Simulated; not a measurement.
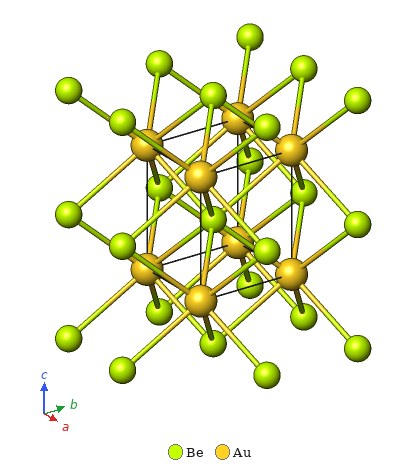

Ball-and-stick drawing of the structure, looking slightly off an axis. The box is the conventional unit cell; atoms on or close to its faces, edges and corners are drawn wherever they repeat. Atoms of adjacent cells appear where they bond to atoms in the box. Cell: a = 3.35 Å, b = 3.35 Å, c = 2.92 Å, α = 90.00°, β = 90.00°, γ = 120.00°.

The structure comes from a structure type filled with these elements by a generator (whether the compound takes this form wasn't checked). Earlier steps of the study may have refined or changed the cell and positions. It was run through an electronic-structure code as a DFT input.

Question: Notes on the structure:

Answer: The stoichiometry is BeAu. Space group: P-6m2 (No. 187). Lattice: primitive hexagonal. This arrangement goes by the name tungsten carbide (WC) type. Cell content: 1 Be, 1 Au, that is 1 formula unit. Each Be atom has six Au in a distorted trigonal prismatic arrangement at about 2.4 Å around it. Around each Au lie six Be in a distorted trigonal prismatic arrangement at about 2.4 Å. Not all metal-metal contacts are counted. The bonds build a three-dimensional framework.

Run with an electronic-structure code, DFT PBEsol, scalar-relativistic, plane waves, PAW and these settings: E_cut = 420 eV, an 18×18×18 k-point grid, Gaussian smearing of 0.1 eV, no spin polarisation.

Question: Is it conducting or gapped at this level?

Answer: A metal: bands cross the Fermi level.

Question: Give the Bader charge of each element.

Answer: Be +1.50 e; Au -1.50 e.

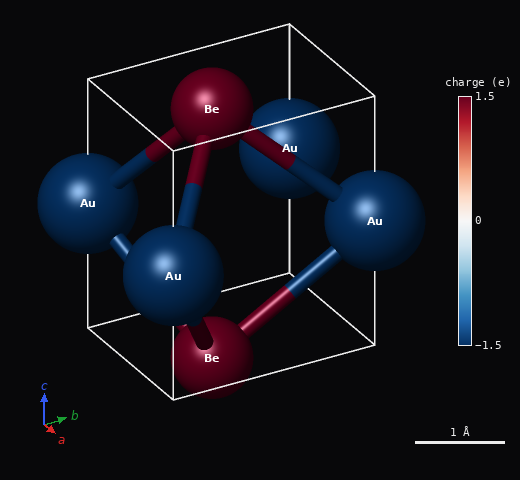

The atoms coloured by those charges. The run's cell of 2 atoms is drawn, so axes and origin can differ from the first picture.

Question: Can this geometry be taken as optimised?

Answer: No. All forces vanish to within 0.01 eV/Å. The pressure is -4.5 GPa, so the cell would contract.

Timing: the PBEsol single point behind this (2 atoms in its input) took 41 s on one thread of Arm Neoverse V2, with a peak memory of 0.45 GiB. Command: `dft run input.yaml --threads 1 --pin off --max-ram 2560MiB --backend cpu --events-out ev --progress --plain --runs-dir out`. The host was shared, so the time is rough. The program was a development build.
